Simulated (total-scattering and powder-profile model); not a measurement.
# How small particles of Cs₂Se scatter

Cs₂Se in the trigonal space group R3̄m, with a = 5.711 Å and c = 32.583 Å (computed by DFT). The scattering of neutrons by spheres cut from this crystal, 1.2, 2.4 and 3.6 nm across, was summed over all pairs of atoms (Debye's formula). The particles keep the crystal's positions; real surfaces would relax.

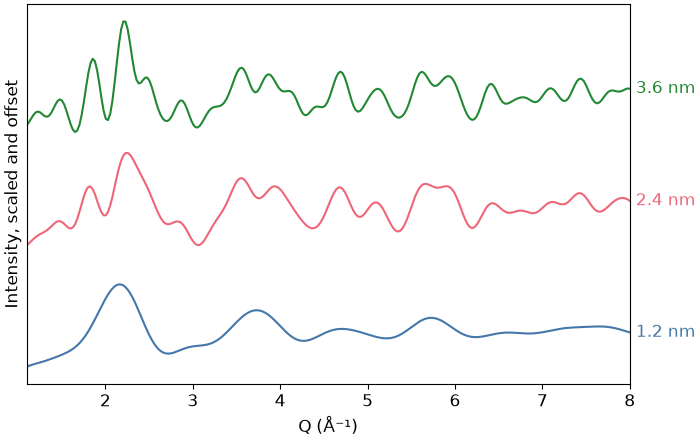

The strongest peak of the largest particle stands at 2.21 Å⁻¹. Its width at half height, counted from the valleys beside it, shrinks from 0.37 Å⁻¹ at 2.4 nm to 0.18 Å⁻¹ at 3.6 nm. A sphere of diameter D gives peaks about 7/D wide, 0.19 Å⁻¹ for 3.6 nm. The smallest particle has only 18 atoms, the largest 480. With so few, the lines of the crystal become broad humps. Cut out around one atom, the smallest sphere doesn't have the crystal's composition either: it holds 14 Cs and 4 Se atoms. The run says nothing on whether this crystal structure is the stable one.

Measured cost of a run of the study that this comes from (pymatgen, X-ray powder pattern, Cs2Se): 1.4 s on 1 thread of Intel Xeon 6975P-C (Granite Rapids), shared host.
